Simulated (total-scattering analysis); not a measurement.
# 51SiO₂–11Cr₂O₃–37CaO (mol %): how large must the simulated box be?

Shown are four simulated samples of 51SiO₂–11Cr₂O₃–37CaO (mol %) at 300 K that differ in the number of atoms. The method: classical molecular dynamics, Morse and Coulomb pair potential with partial charges (Pedone, Malavasi, Menziani, Cormack and Segre, J. Phys. Chem. B 110, 11780 (2006)). Each curve is an average over some 8 ps.

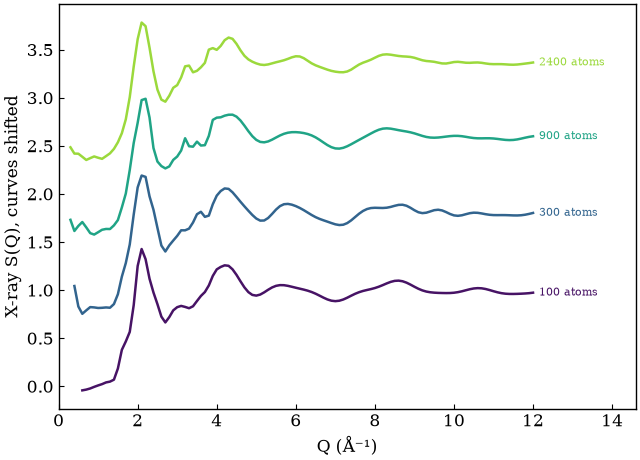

| number of atoms | density (g/cm³) | highest peak of S(Q) (Å⁻¹) | S there |
| --- | --- | --- | --- |
| 100 | 3.13 | 2.11 | 1.43 |
| 300 | 3.07 | 2.14 | 1.41 |
| 900 | 3.09 | 2.16 | 1.41 |
| 2400 | 3.08 | 2.13 | 1.42 |

A box of edge L only holds waves with Q of 2π/L and up: 0.58 Å⁻¹ for 100 atoms, 0.20 Å⁻¹ for 2401. So a larger box shows more of S(Q) at small Q. S(Q) may fall below zero in this (Faber–Ziman) form, because a smooth part from the difference between the atoms, ⟨f²⟩ − ⟨f⟩², is taken off first.

Wall times in the study that this comes from, which may hold more runs than are used here (LAMMPS), all on 1 thread of Arm Neoverse V1, shared host:

| run | formula | atoms | wall time |
| --- | --- | --- | --- |
| dynamics of 20834 steps in all | Ca13Cr8Si18O61 | 100 | 12 s |
| dynamics of 20850 steps in all | Ca39Cr22Si55O182 | 298 | 30 s |
| dynamics of 20857 steps in all | Ca59Cr34Si82O274 | 898 | 1.8 min |
| dynamics of 20886 steps in all | Ca316Cr182Si438O1465 | 2401 | 4.1 min |
